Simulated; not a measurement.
## InSe: single-point calculation

InSe (P1, 8 atoms in the cell), computed with DFT PBE, scalar-relativistic, plane waves, PAW, no spin polarisation.

The structure derives from a Materials Project entry. Figures and captions count atoms from 1; the log counts them from 0 in places.

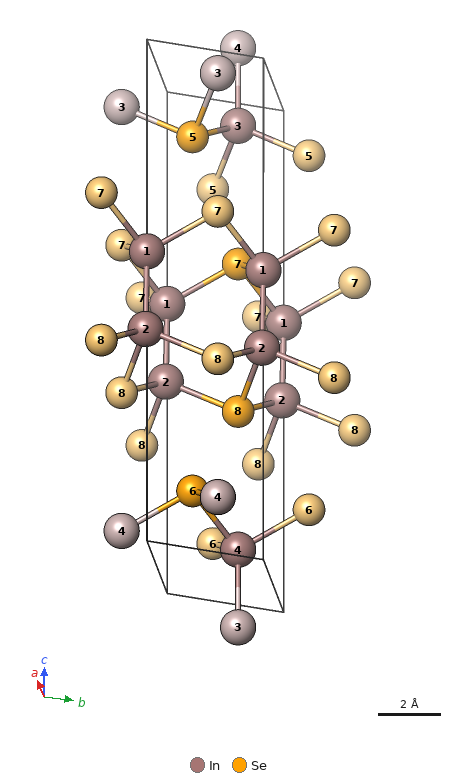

Fig. 1: The input geometry (ball-and-stick view of the cell of the calculation, seen at an oblique angle; neighbours outside the cell are drawn fainter; atoms are numbered from 1 in the order of the input).

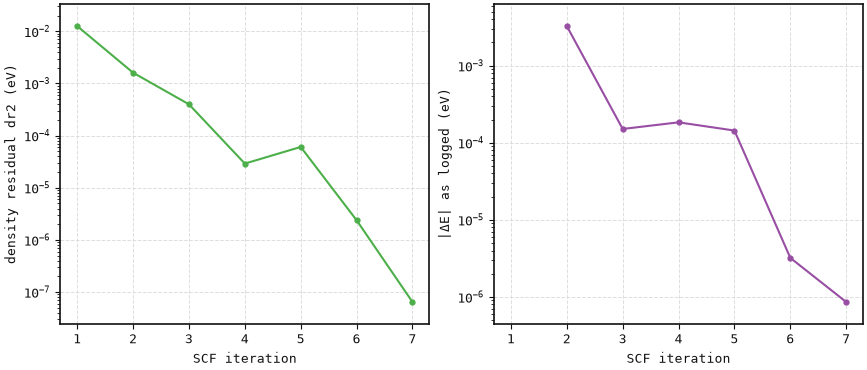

Fig. 2: Convergence of the self-consistent field: density residual dr2 and size of the energy change against the SCF iteration. The residual comes down, with one marked jump up, by a factor of about 2, at step 5.

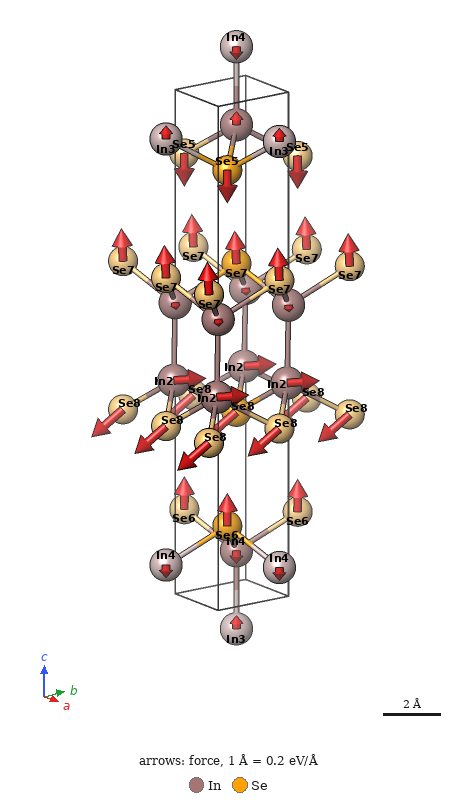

Fig. 3: Forces on the atoms as red arrows (ball-and-stick view of the cell of the calculation, seen slightly off an axis; neighbours outside the cell are drawn fainter; atoms are numbered from 1 in the order of the input). The largest act on Se8 (0.30 eV/Å); Se5, Se6, Se7 (0.24 eV/Å); In2 (0.23 eV/Å); In3, In4 (0.10 eV/Å). The geometry is not a stationary point of this energy.

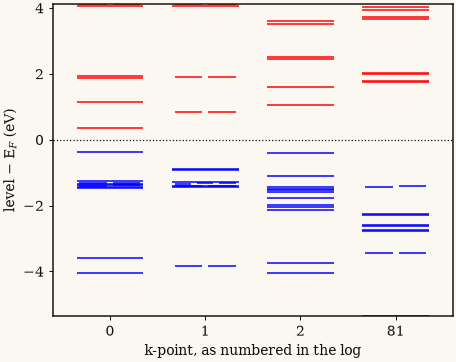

Fig. 4: Kohn–Sham levels near the Fermi level (dotted) at the few k-points that the log prints; levels within 0.02 eV of each other stand side by side. Among these points the highest filled and lowest empty levels are 0.74 eV apart, which is the gap on the mesh.

The input and output of the run follow.

Input file:
```yaml
crystal:
  lattice:
    - [4.0473293151, 0.0, 0.0]
    - [-2.0236646576, 3.5050900044, 0.0]
    - [0.0, 0.0, 18.05206491]
  atoms:
    - { symbol: In, position: [0.0, 0.0, 0.57739368] }
    - { symbol: In, position: [-0.0094554783, -0.0137064702, 0.4231048804] }
    - { symbol: In, position: [0.33333333, 0.66666667, 0.92260951] }
    - { symbol: In, position: [0.33333333, 0.66666667, 0.07739049] }
    - { symbol: Se, position: [0.66666667, 0.33333333, 0.85300007] }
    - { symbol: Se, position: [0.66666667, 0.33333333, 0.14699993] }
    - { symbol: Se, position: [0.33333333, 0.66666667, 0.64701572] }
    - { symbol: Se, position: [0.33333333, 0.66666667, 0.35298428] }
basis:
  ecutwfc: 500
  fft_grid_basis: typed
kpoints:
  mp_grid: { grid: [9, 9, 2] }
hamiltonian:
  xc: pbe
scf:
  occupations: { method: gaussian, width: 0.05 }
output:
  forces: true
  stress: true
  eigenvalues: true
  bader: true
  write_density: true
  volumetric_format: npy
```

Launched with:
```bash
dft run input.yaml --threads 2 --pin off --max-ram 4096MiB --backend cpu --events-out ev --progress --plain --runs-dir out
```

The program's output:
```
Engine: dft, x86_64-unknown-linux-gnu
Pseudopotentials: kind: paw
Pseudopotential: In, paw, valence charge 13, recommended cutoff 420 eV (normal), In.paw
Pseudopotential: Se, paw, valence charge 16, recommended cutoff 420 eV (normal), Se.paw
Functional definition: PBE
  parameter kappa = 0.804
  parameter beta = 0.06672455060314922
  exchange = pbe_x(kappa = kappa, mu = beta*pi^2/3)
  correlation = pbe_c(beta = beta)
Crystal: 8 atoms, lattice volume = 256.091 Å³
Basis set: ecut = 500 eV, 6563 PW (Γ), exchange–correlation on 60×60×270 points (8 copies of the dense FFT grid, shifted against one another)
Bands: 70, of which v1, the nominal top of the filled ones, is band 58 counted from 1 (57 counted from 0)
Symmetry: 1 space group operations
Space group: P1 (ITA 1), of the structure as read, at distance tolerance 6.4e-5 Å
k-points: 82 of 162 (time reversal used)
Non-local potential: In, projectors of the file, l = 0: 2, l = 1: 2, l = 2: 2, l = 3: 2
Non-local potential: Se, projectors of the file, l = 0: 2, l = 1: 2, l = 2: 3, l = 3: 1
PAW form: soft (Blöchl's): semilocal exchange-correlation on the pseudo side does not see the compensation charge
PAW one-centre angular grid: In, 590 points (default); XC on 64 Gauss nodes
PAW one-centre angular grid: Se, 590 points (default); XC on 64 Gauss nodes
Initial density: superposition of atomic densities (neutral atoms: chi_scale 0, normalization atom), corrected by the library's trained network
Initial wavefunctions: pseudopotential atomic-orbital guess
Functional: x = pbe(κ = 0.804, μ = 0.2195149727645171), c = pbe(β = 0.06672455060314922)
SCF iter   1: F=—  HF=-44271.869113 eV  |F-HF|=—  |Δ(HF+E_count)|=         —  Δρ=1.74e-3  dr2=1.26e-2  ethr=1.77e-3  ⟨swp⟩=6.0  Hψ=22419  notcnv=0  defer=11
preconditioner: auto → Resta (q_TF=auto, 2.391 Å⁻¹)  ε∞=3.1  [insulator: Δε(μ)=0.731 eV  Ē_g=13.898 eV  σ=0.050 eV  W_gap=1.00  n_scr=66 (ndim 8)  ℏωp=20.2 eV  f_vac=0.166  D(μ)=0.00/eV (n_scr^D=0)  ε∞_Penn≈3.1]
SCF iter   2: F=—  HF=-44271.865857 eV  |F-HF|=—  |Δ(HF+E_count)|=   3.26e-3  Δρ=7.64e-4  dr2=1.61e-3  ethr=1.09e-5  ⟨swp⟩=2.0  Hψ=9598  notcnv=0  defer=183
SCF iter   3: F=—  HF=-44271.866007 eV  |F-HF|=—  |Δ(HF+E_count)|=   1.51e-4  Δρ=3.70e-4  dr2=3.99e-4  ethr=1.39e-6  ⟨swp⟩=3.0  Hψ=9872  notcnv=0  defer=39
automatic band count: iteration 3 solves 67 bands in place of 70: the levels show a gap, and the empty bands left out lie too high to hold charge; the band table lists the bands solved (type scf.n_extra_bands for more)
SCF iter   4: F=—  HF=-44271.866192 eV  |F-HF|=—  |Δ(HF+E_count)|=   1.84e-4  Δρ=7.07e-5  dr2=2.91e-5  ethr=3.44e-7  ⟨swp⟩=2.0  Hψ=6592  notcnv=0  defer=39
SCF iter   5: F=—  HF=-44271.866335 eV  |F-HF|=—  |Δ(HF+E_count)|=   1.44e-4  Δρ=4.79e-5  dr2=6.07e-5  ethr=2.51e-8  ⟨swp⟩=2.5  Hψ=7996  notcnv=0  defer=39
SCF iter   6: F=—  HF=-44271.866332 eV  |F-HF|=—  |Δ(HF+E_count)|=   3.21e-6  Δρ=1.47e-5  dr2=2.39e-6  ethr=2.51e-8  ⟨swp⟩=2.0  Hψ=5920  notcnv=0  defer=39
SCF iter   7: F=-44271.866333 eV  HF=-44271.866333 eV  |F-HF|=4.44e-8  |Δ(HF+E_count)|=   8.60e-7  Δρ=4.74e-6  dr2=6.46e-8  ethr=8.62e-11  ⟨swp⟩=7.4  Hψ=24581  notcnv=0
SCF 1 converged in 7 iterations: F = -44271.866333 eV  dr2 = 6.46e-8
  greatest PAW one-centre occupation: 1.000 electrons in one spin orbital (limit 2), on the Se atom at site 7 (counted from 0), in its partial waves of l = 2
SCF converged after 7 iterations
Free energy (F): -44271.866333 eV
Harris-Foulkes:  -44271.866333 eV  (|F-HF|=4.44e-8)
Internal energy: -44271.866333 eV  (E = F + TS)
E sigma→0 (E₀):  -44271.866333 eV
Fermi energy:    6.291319 eV
--- Per-component energies (eV) ---
  E_band       = -1947.433033
  E_kinetic    = 1444.950931
  E_local      = -16964.982642  (includes V_loc(G=0)·N_el)
  E_nonlocal   = -914.498835
  E_hartree    = 7807.136451
  E_xc         = -1276.959866
  E_vxc        = -788.241098  (∫ρ·V_xc dr)
  E_paw        = -24265.569839  (= ΣΔE_a)
  E_vpaw       = -338.921266  (= ΣTr[D̂ρ^β])
  E_aug_tail   = -0.000797  (compensation charges beyond the density's cutoff)
  E_ewald      = -10101.941735
  E_smearing   = -0.000000  (= −TS)
  E_closure    = 0.000000  (closes the sum)
  Σ components = -44271.866333   (vs F -44271.866333, Δ=0.00e0)
--- Forces (eV/Å), atoms counted from 1 ---
  atom   1  In     0.00140523     0.00582231    -0.05315582
  atom   2  In     0.05859624     0.22627706     0.01060599
  atom   3  In     0.00000512     0.00002244     0.09786605
  atom   4  In    -0.00001765    -0.00009500    -0.09604263
  atom   5  Se    -0.00001652    -0.00007611    -0.23949267
  atom   6  Se     0.00008108     0.00039830     0.23779608
  atom   7  Se    -0.00267967    -0.01216530     0.23840687
  atom   8  Se    -0.05737354    -0.22018455    -0.19598924
  max |Σ_I F_I| component: 5.37e-6 eV/Å
--- Stress (GPa, compression-positive) ---
        1.520277       0.031355       0.040734
        0.031355       1.261687       0.151998
        0.040734       0.151998       1.431814
  P = ⅓ Tr σ = 1.4046 GPa (14.046 kbar)
--- Band table (eV; the first three rows and the last of 82) ---
  k-point 0: bands = ["-41.2516", "-41.2515", "-41.2391", "-41.2391", "-41.2377", "-41.2377", "-41.2299", "-41.2295", "-41.2166", "-41.2161", "-41.2040", "-41.2039", "-41.2035", "-41.2026", "-41.2026", "-41.1993", "-41.1922", "-41.1912", "-41.1898", "-41.1831", "-8.6082", "-8.5931", "-8.4197", "-8.4157", "-8.4060", "-8.4060", "-8.3356", "-8.3303", "-8.3232", "-8.3232", "-8.3232", "-8.3182", "-8.3132", "-8.3132", "-8.1447", "-8.1433", "-8.1370", "-8.1370", "-8.1214", "-8.1194", "-7.1442", "-7.0706", "-6.9999", "-6.9229", "0.0666", "0.2128", "2.2363", "2.6837", "4.8379", "4.8665", "4.8933", "4.9092", "4.9238", "4.9544", "4.9752", "4.9809", "5.0256", "5.9233", "6.6593", "7.4421", "8.1786", "8.2237", "10.3631", "10.4182", "10.4272", "10.4626", "11.6369"]
  k-point 1: bands = ["-41.2516", "-41.2515", "-41.2391", "-41.2391", "-41.2377", "-41.2377", "-41.2299", "-41.2295", "-41.2166", "-41.2161", "-41.2039", "-41.2039", "-41.2035", "-41.2026", "-41.2026", "-41.1993", "-41.1922", "-41.1912", "-41.1898", "-41.1831", "-8.6082", "-8.5931", "-8.4197", "-8.4157", "-8.4060", "-8.4060", "-8.3356", "-8.3303", "-8.3232", "-8.3232", "-8.3232", "-8.3182", "-8.3132", "-8.3132", "-8.1447", "-8.1433", "-8.1370", "-8.1370", "-8.1205", "-8.1203", "-7.1202", "-7.1126", "-6.9566", "-6.9483", "0.1230", "0.1483", "2.4445", "2.4521", "4.8445", "4.8733", "4.8744", "4.8952", "4.9463", "4.9651", "4.9656", "5.0201", "5.3696", "5.3899", "7.1273", "7.1370", "8.2050", "8.2102", "10.3667", "10.4232", "10.4232", "10.4572", "11.6487"]
  k-point 2: bands = ["-41.2516", "-41.2515", "-41.2391", "-41.2390", "-41.2377", "-41.2376", "-41.2299", "-41.2295", "-41.2166", "-41.2161", "-41.2040", "-41.2040", "-41.2035", "-41.2026", "-41.2026", "-41.1993", "-41.1922", "-41.1911", "-41.1898", "-41.1830", "-8.6079", "-8.5934", "-8.4547", "-8.4452", "-8.4179", "-8.4042", "-8.3767", "-8.3720", "-8.3279", "-8.3274", "-8.3164", "-8.3149", "-8.3118", "-8.3074", "-8.1707", "-8.1659", "-8.1454", "-8.1380", "-8.0780", "-8.0748", "-7.0214", "-6.9511", "-6.8857", "-6.8119", "0.1330", "0.2592", "2.2397", "2.5565", "4.1482", "4.2457", "4.3032", "4.5123", "4.6893", "4.7518", "4.7884", "4.8512", "5.1938", "5.8789", "7.3575", "7.8815", "8.7530", "8.7946", "9.7985", "9.8930", "10.5429", "10.5860", "11.1135"]
  k-point 81: bands = ["-41.2515", "-41.2514", "-41.2390", "-41.2389", "-41.2376", "-41.2375", "-41.2299", "-41.2293", "-41.2166", "-41.2161", "-41.2040", "-41.2040", "-41.2034", "-41.2026", "-41.2026", "-41.1993", "-41.1922", "-41.1910", "-41.1897", "-41.1830", "-8.6986", "-8.6870", "-8.5936", "-8.5860", "-8.5484", "-8.5315", "-8.4168", "-8.4075", "-8.3408", "-8.3317", "-8.2757", "-8.2644", "-8.2640", "-8.2624", "-8.2008", "-8.1928", "-8.1529", "-8.1469", "-7.9870", "-7.9830", "-6.1138", "-6.1062", "-6.0202", "-6.0079", "0.0162", "0.0484", "0.9070", "0.9308", "2.8421", "2.8533", "3.5334", "3.5547", "3.6817", "3.7112", "3.9987", "4.0200", "4.8694", "4.8834", "8.0484", "8.0700", "8.2881", "8.3141", "9.9536", "10.0094", "10.2445", "10.3351", "10.4779"]
--- Bader charges: 8 sites ---
  site symbol  charge [e]  shift [e]
     0     In      0.6991     0.0018
     1     In      0.6970     0.0017
     2     In      0.6989     0.0018
     3     In      0.6990     0.0018
     4     Se     -0.6993     0.0018
     5     Se     -0.6986     0.0018
     6     Se     -0.6984     0.0018
     7     Se     -0.6978     0.0017
  estimated error of the sums over rays = 2.5e-4 e
```

Key numbers:

```csv
quantity,value
outcome,converged
space group (tolerance 0.01 Å),P1 (1)
electrons treated,116
free energy,−44271.8663 eV
Fermi energy,6.291 eV
gap on the k-point mesh,0.74 eV
pressure,1.40 GPa
largest force (length of the vector),0.300 eV/Å
hardware,"2 threads of Intel Xeon (Sapphire Rapids), 32 GiB of memory available, shared host"
wall time,1.7 min (CPU time 3.3 min)
peak memory,1.5 GiB
```
